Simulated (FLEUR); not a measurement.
**Energy of Zn along an even scaling of the cell**

System: Zn (P6₃/mmc, 2 atoms in the cell).
Method: Kohn-Sham DFT of a periodic cell, BLYP, all-electron, no spin polarisation (FLEUR MaX-R8.1 (later development tree)).

The 5 runs differ only in the geometry, by an even scaling of the cell at fixed fractional positions. The structure derives from an entry of the Crystallography Open Database.

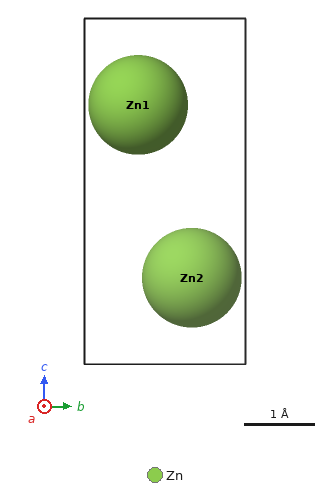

Figure 1. The structure of run 3 (spheres-only view of the cell of the calculation, along the a axis; atoms are numbered from 1 in the order of the input).

### Input of run 3
```
<?xml version="1.0" encoding="UTF-8" standalone="no"?>
<fleurInput fleurInputVersion="0.39">
   <comment>
      Zn                                                                                                  
   </comment>
   <calculationSetup>
      <cutoffs Kmax="4.32" Gmax="13.4" GmaxXC="13.4" numbands="0"/>
      <scfLoop itmax="60" minDistance="0.00001" maxIterBroyd="15" imix="Anderson" alpha="0.05" precondParam="0.0" spinf="2.0" sdNocoIR="T"/>
      <coreElectrons ctail="T" frcor="F" kcrel="0" coretail_lmax="0"/>
      <xcFunctional name="LibXC" relativisticCorrections="F">
         <LibXCName exchange="gga_x_b88" correlation="gga_c_lyp"/>
      </xcFunctional>
      <magnetism jspins="1"/>
      <soc l_soc="F" theta="0.0" phi="0.0" spav="F"/>
      <expertModes spex="0" secvar="F"/>
      <geometryOptimization l_f="F" forcealpha="1.0" forcemix="BFGS" epsdisp="0.00001" epsforce="0.00001"/>
      <ldaU l_linMix="F" mixParam="0.05" spinf="1.0"/>
   </calculationSetup>
   <cell>
      <bzIntegration valenceElectrons="40.0" mode="hist" fermiSmearingEnergy="0.00183747">
         <kPointListSelection listName="default-1"/>
         <!-- k-points included here -->
         <xi:include xmlns:xi="http://www.w3.org/2001/XInclude" href="kpts.xml"> </xi:include>
      </bzIntegration>
      <!-- symmetry operations included here -->
      <xi:include xmlns:xi="http://www.w3.org/2001/XInclude" href="sym.xml"> </xi:include>
      <bulkLattice scale="1.0000000000">
         <bravaisMatrix>
            <row-1>    5.0455687526819997     0.0000000000000000     0.0000000000000000</row-1>
            <row-2>   -2.5227843763409998     4.3695907163551642     0.0000000000000000</row-2>
            <row-3>    0.0000000000000000     0.0000000000000000     9.3843799347635990</row-3>
         </bravaisMatrix>
      </bulkLattice>
   </cell>
   <atomSpecies>
      <species name="Zinc (Zn)" element="Zn" atomicNumber="30">
         <mtSphere radius="2.27" gridPoints="773" logIncrement="0.016"/>
         <atomicCutoffs lmax="9" lnonsphr="7"/>
         <electronConfig flipSpins="F">
            <coreConfig>(1s1/2) (2s1/2) (2p1/2) (2p3/2)</coreConfig>
            <valenceConfig>(3s1/2) (3p1/2) (3p3/2) (4s1/2) (3d3/2) (3d5/2)</valenceConfig>
         </electronConfig>
         <energyParameters s="4" p="4" d="3" f="4"/>
         <lo type="SCLO" l="0" n="3" eDeriv="0"/>
         <lo type="SCLO" l="1" n="3" eDeriv="0"/>
         <lo type="SCLO" l="1" n="3" eDeriv="1"/>
         <lo type="HELO" l="2" n="4" eDeriv="0"/>
         <lo type="HELO" l="2" n="4" eDeriv="1"/>
         <lo type="SCLO" l="3" n="4" eDeriv="2"/>
      </species>
   </atomSpecies>
   <atomGroups>
      <atomGroup species="Zinc (Zn)">
         <relPos label="                   1">-1.000/3.000 1.000/3.000 -1.000/4.000</relPos>
         <relPos label="                   2">1.000/3.000 -1.000/3.000 1.000/4.000</relPos>
         <force calculate="T" relaxXYZ="TTT"/>
      </atomGroup>
   </atomGroups>
   <output dos="F" band="F" slice="F">
      <checks vchk="F" cdinf="F"/>
      <bandDOS minEnergy="-.5*Htr" maxEnergy="0.5*Htr" sigma="0.015" storeEVData="T"/>
      <vacuumDOS vacdos="F" integ="F" star="F" nstars="0" locx1="0.0" locy1="0.0" locx2="0.0" locy2="0.0" nstm="0" tworkf="0.0"/>
      <unfoldingBand unfoldBand="F" supercellX="1" supercellY="1" supercellZ="1"/>
      <plotting iplot="0" polar="F">
         <plot TwoD="T" vec1="  1.0  0.0  0.0" vec2="  0.0  1.0  0.0" vec3="  0.0  0.0  1.0" zero="  0.0  0.0  0.0" file="plot"/>
      </plotting>
      <chargeDensitySlicing numkpt="0" minEigenval="0.0" maxEigenval="0.0" nnne="0" pallst="F"/>
      <specialOutput eonly="F"/>
      <moessbauerParams electricFieldGradient="T" isomerShift="T" coreHyperfine="T" valenceHyperfine="T"/>
      <magneticCircularDichroism mcd="F" energyLo="-10.0" energyUp="0.0"/>
   </output>
  <!-- We include the file relax.xml here to enable relaxations (see documentation) -->
  <xi:include xmlns:xi="http://www.w3.org/2001/XInclude" href="relax.xml"> <xi:fallback/> </xi:include>
</fleurInput>
```

Command:
```bash
inpgen -f crystal.txt -profile fastHighL; fleur_MPI
```

Run 2 has the same physical settings and fractional positions; its lattice vectors (Å) are:
```
   2.633914    0.000000    0.000000
  -1.316957    2.281037    0.000000
   0.000000    0.000000    4.898884
```

### Results, with one run withheld

```csv
run,volume per atom (Å³),"free energy per atom, from the lowest run given (meV)"
1,14.410,61.15
2,14.716,?
3,15.330,17.10
4,15.943,3.33
5,16.249,0.00
```

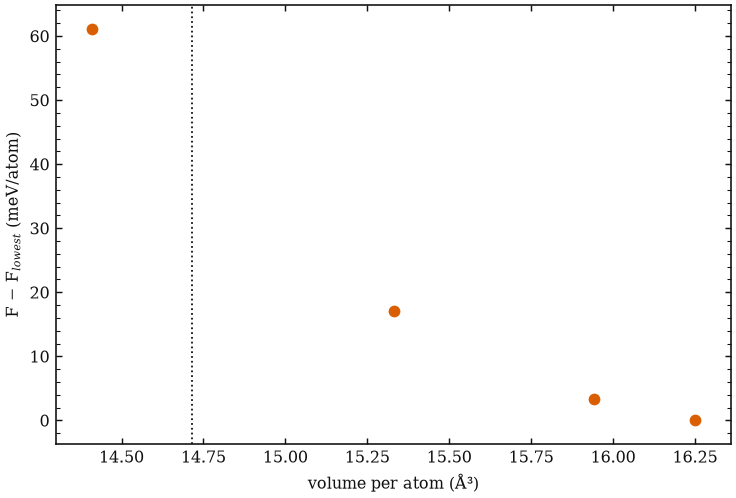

Figure 2. Free energy per atom of the runs given; the dotted line marks run 2.

Fit the runs given and predict run 2.

A quadratic polynomial in V^(−2/3) (the Birch–Murnaghan form), fitted to the 4 runs given, misses them by at most 0.11 meV per atom. With x = V^(−2/3) − 0.16117 Å⁻², it reads F = 13.418 + 4019.3 x + 2.8264e+05 x² (meV per atom). At run 2 it gives 43.03 meV per atom, and the run itself gives 42.77. The fit has no minimum inside this range.

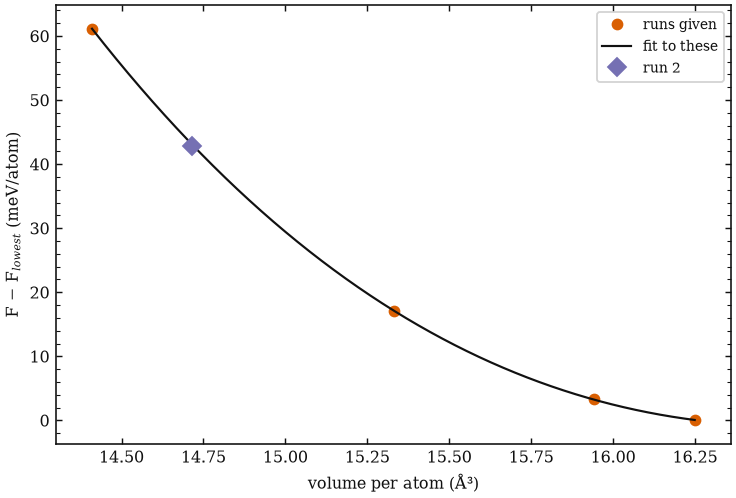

Figure 3. The fit and the withheld run.

### Output (run 2)
```
Welcome to FLEUR        (www.flapw.de)
      MaX-Release 8.1          (www.max-centre.eu)
 func_ids         131         106         131         106
The functional 'Becke 88' is an exchange functional, it belongs to the 'GGA' family and is defined in the reference(s):
[1] A. D. Becke.,  Phys. Rev. A 38, 3098 (1988)
The functional 'Lee, Yang & Parr' is a correlation functional, it belongs to the 'GGA' family and is defined in the reference(s):
[1] C. Lee, W. Yang, and R. G. Parr.,  Phys. Rev. B 37, 785 (1988)
[2] B. Miehlich, A. Savin, H. Stoll, and H. Preuss.,  Chem. Phys. Lett. 157, 200 (1989)
 Using same functional for VXC and EXC

 ========== k-point set info ==========
 Selected k-point list: default-1
 k-point list type: mesh
 11 x 11 x 6
 Number of k points: 64

 ------------Calculation Setup---------------------------
 Number of MPI-tasks      :            1
 Number of PE/node        :            1
 Number of OMP-threads    :            1
 Most efficient MPI parallelization for:
           1           2           4           8          16          32          64
 Additional eigenvalue parallelization possible
 Number of basis functions:          366
 Approximate size of matrices (H+S) per k-point:         0.002 GB
 --------------------------------------------------------

 Iteration:     1   Distance:      21.58396169 me/bohr^3

 Iteration:     2   Distance:      20.44408435 me/bohr^3

 Iteration:     3   Distance:       4.88890298 me/bohr^3

 Iteration:     4   Distance:       1.15670796 me/bohr^3

 Iteration:     5   Distance:       1.09075352 me/bohr^3

 Iteration:     6   Distance:       0.04085675 me/bohr^3

 Iteration:     7   Distance:       0.06324014 me/bohr^3

 Iteration:     8   Distance:       0.00509881 me/bohr^3

 Iteration:     9   Distance:       0.00240487 me/bohr^3

 Iteration:    10   Distance:       0.00078045 me/bohr^3

 Iteration:    11   Distance:       0.00002203 me/bohr^3

 Iteration:    12   Distance:       0.00001672 me/bohr^3

 Iteration:    13   Distance:       0.00000274 me/bohr^3

 ********************************************************************
 Run finished successfully
 Stop message:
   all done
 ********************************************************************
```

Cost: 5 timed runs behind this (BLYP equation of state; inputs of 2 atoms) needed 26 to 31 s of wall time each (median 29 s), on one thread of Arm Neoverse V1. The hosts were shared with other jobs.
